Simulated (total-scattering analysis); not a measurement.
# Liquid tetrahydrofuran at different temperatures

Here are two simulated samples of liquid tetrahydrofuran that differ in temperature. The method: classical molecular dynamics, MMFF94 bonds, angles, torsions, charges and radii (Halgren, J. Comput. Chem. 17, 490 (1996)) in harmonic and 12-6 forms. Each curve is an average over some 8 ps.

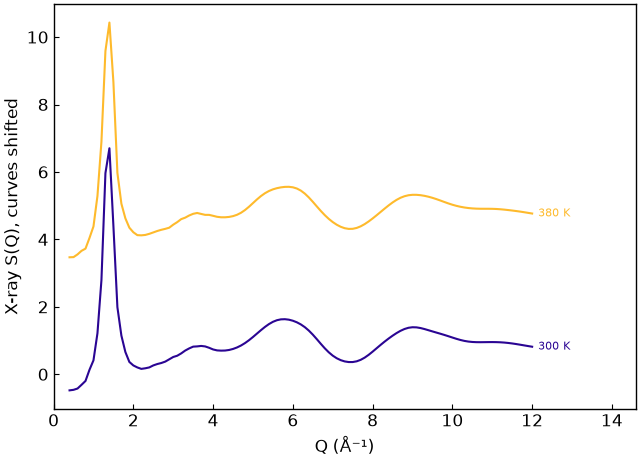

```
temperature (K)  density (g/cm³)  highest peak of S(Q) (Å⁻¹)  S there
            300             0.89                        1.37     6.94
            380             0.89                        1.37     6.60
```

The highest peak of S(Q) hardly changes in height between 380 and 300 K (6.60 and 6.94). The volume was kept fixed, so the density says nothing about thermal expansion. S(Q) may fall below zero in this (Faber–Ziman) form, because a smooth part from the difference between the atoms, ⟨f²⟩ − ⟨f⟩², is taken off first.

Cost of the run (LAMMPS, dynamics of 48300 steps in all, H8C4O, 702 atoms): 2.3 min of wall time on 1 thread of Arm Neoverse V1, shared host.

[The MMFF94 radii named for the starting cell were scaled by 0.96; in molecules described by MMFF94, hydrogen bound to N, O or S took a small fixed 12-6 site in their place.]
